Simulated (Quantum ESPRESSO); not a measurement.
# Simulated emission lines of Cu₃Au

Auricupride (Cu₃Au) in the cubic space group Pm3̄m, a = 3.740 Å. Calculated in Quantum ESPRESSO with the LDA functional (a plane-wave cutoff of 544 eV and 10 × 10 × 10 k-points). Each emission line was made from the density of states around the emitting atom, broadened by 0.8 eV (Gaussian, full width), by the core hole's lifetime and by 0.03 eV more for each eV of depth, for the lifetime of the hole that is left in the band, without transition matrix elements; energies count from the Fermi level, not from the core level.

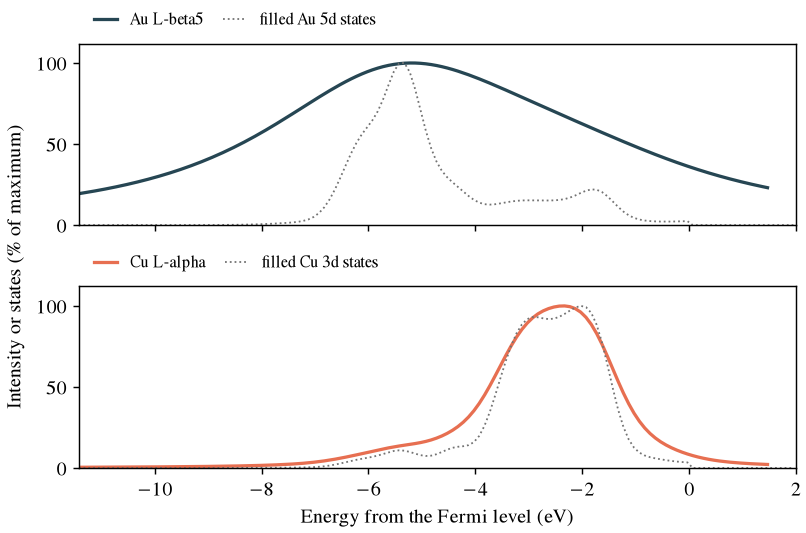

Maxima of at least 15 % of a line's height: Au L-beta5 at −5.2 eV; Cu L-alpha at −2.4 eV. Each line shows only some of the states around its own atom: Au L-beta5 the d states of Au; Cu L-alpha the d states of Cu.

LDA puts filled localised shells such as Au 5d too close to the Fermi level. Spin–orbit coupling is left out; it splits the Au 5d level in two, over 1 eV apart.

Measured cost of this study's runs, whether or not they are used above (LDA, Cu3Au, 4 atoms, k-mesh 10×10×10, cutoff 544.2 eV), all on 4 MPI ranks of Intel Xeon at 2.60GHz (Ice Lake), shared host:

| program | run | wall time |
| --- | --- | --- |
| Quantum ESPRESSO's pw.x | SCF | 17 s |
| Quantum ESPRESSO's projwfc.x | projections | 2.8 s |

Each time is that of one step. Some steps read the files of earlier runs, which need not all be listed here.

[This study's Quantum ESPRESSO runs used version 7.5.]
